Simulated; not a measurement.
# SiC16: single-point calculation (part 1 of 4)

SiC16 (slab, 17 atoms in the cell), computed with DFT PBE+D3(BJ), scalar-relativistic, plane waves, PAW, PAW set soft_1, spin-polarised.

The structure derives from a Materials Project entry. Figures and captions count atoms from 1; the log counts them from 0 in places.

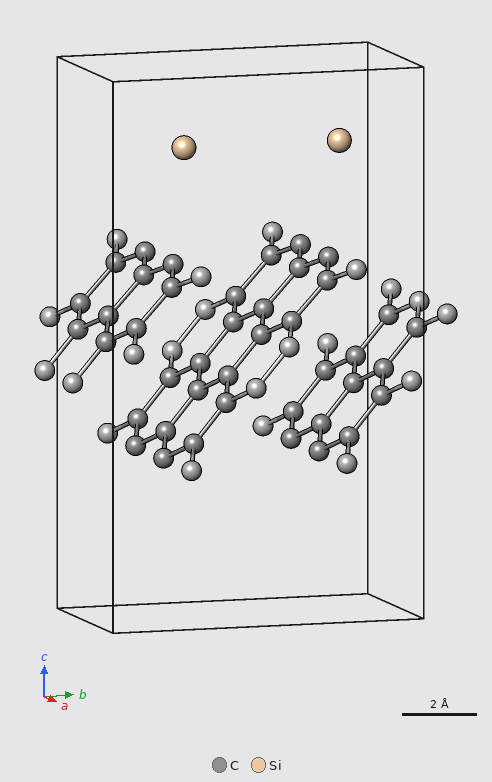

Fig. 1: The structure (ball-and-stick view of the 1 × 2 repeat of the cell, with the vacuum cut short, seen slightly off an axis; neighbours outside the cell are drawn fainter). An atom can appear more than once, as a periodic image.

Input:
```yaml
crystal:
  lattice:
    - [4.9298676323, 0.0, 0.0]
    - [0.0, 4.4224271195, 0.0]
    - [0.0, 0.0, 22.693749791]
  atoms:
    - { symbol: C, position: [0.25, 0.4155274488, 0.1762599851] }
    - { symbol: C, position: [0.75, 0.4155274488, 0.1762599851] }
    - { symbol: C, position: [0.0, 0.519558491, 0.2001803947] }
    - { symbol: C, position: [0.5, 0.519558491, 0.2001803947] }
    - { symbol: C, position: [0.0, 0.7272227621, 0.2480852155] }
    - { symbol: C, position: [0.5, 0.7272227621, 0.2480852155] }
    - { symbol: C, position: [0.25, 0.8312538043, 0.2720056251] }
    - { symbol: C, position: [0.75, 0.8312538043, 0.2720056251] }
    - { symbol: C, position: [0.25, 0.0442051686, 0.3198734326] }
    - { symbol: C, position: [0.75, 0.0442051686, 0.3198734326] }
    - { symbol: C, position: [0.0, 0.1500808487, 0.3425973485] }
    - { symbol: C, position: [0.5, 0.1500808487, 0.3425973485] }
    - { symbol: C, position: [0.0, 0.3779776253, 0.3900566375] }
    - { symbol: C, position: [0.5, 0.3779776253, 0.3900566375] }
    - { symbol: C, position: [0.25, 0.4764186278, 0.4095290499] }
    - { symbol: C, position: [0.75, 0.4764186278, 0.4095290499] }
    - { symbol: Si, position: [0.25, 0.7264186278, 0.5329110395], spin: 2.0 }
basis:
  ecutwfc: 420
kpoints:
  mp_grid: { grid: [6, 6, 1] }
hamiltonian:
  xc: pbe
  pseudopotentials: { kind: paw, paw: { folder: soft_1 } }
  dispersion: d3bj
scf:
  occupations: { method: gaussian, width: 0.05 }
output:
  forces: true
  eigenvalues: true
  populations: true
  write_density: true
  write_potential: true
  elf: true
  volumetric_format: npy
magnetization:
  spin_polarized: true
efield:
  axis: 3
  dipole_correction: true
  ramp_width: 0.04
```

Run on 2 threads of Intel Xeon @ 2.50GHz (Skylake/Cascade Lake), 12 GiB of memory available, shared host.

Launched with:
```bash
dft run input.yaml --threads 2 --pin off --max-ram 6144MiB --backend cpu --events-out ev --progress --plain --runs-dir out
```

The program's output:
```
Engine: dft, x86_64-unknown-linux-gnu
Pseudopotentials: kind: paw
Pseudopotential: C, paw, valence charge 4, recommended cutoff 420 eV (normal), [file]
Pseudopotential: Si, paw, valence charge 4, recommended cutoff 420 eV (normal), [file]
Functional definition: PBE
  parameter kappa = 0.804
  parameter beta = 0.06672455060314922
  exchange = pbe_x(kappa = kappa, mu = beta*pi^2/3)
  correlation = pbe_c(beta = beta)
Crystal: 17 atoms, lattice volume = 494.769 Å³
Basis set: ecut = 420 eV, 9653 PW (Γ), exchange–correlation on 72×60×320 points (8 copies of the dense FFT grid, shifted against one another)
Bands: 52, of which v1, the nominal top of the filled ones, is band 34 counted from 1 (33 counted from 0)
Symmetry: 2 space group operations
k-points: 16 of 36 (time reversal used)
Non-local potential: C, projectors of the file, l = 0: 2, l = 1: 2, l = 2: 1
Non-local potential: Si, projectors of the file, l = 0: 2, l = 1: 2, l = 2: 1
PAW form: soft (Blöchl's): semilocal exchange-correlation on the pseudo side does not see the compensation charge
PAW one-centre angular grid: C, 110 points (default); XC on 64 Gauss nodes
PAW one-centre angular grid: Si, 110 points (default); XC on 64 Gauss nodes
Starting moments: Σ|m| = 2 μB on 1 of 17 sites
Initial wavefunctions: pseudopotential atomic-orbital guess
Functional: x = pbe(κ = 0.804, μ = 0.2195149727645171), c = pbe(β = 0.06672455060314922)
```

Run time: the PBE+D3(BJ) single point behind this (17 atoms in its input) took 3.1 min on 2 threads of Intel Xeon Platinum 8259CL (Skylake/Cascade Lake). The machine was shared with other jobs. The program was a development build.
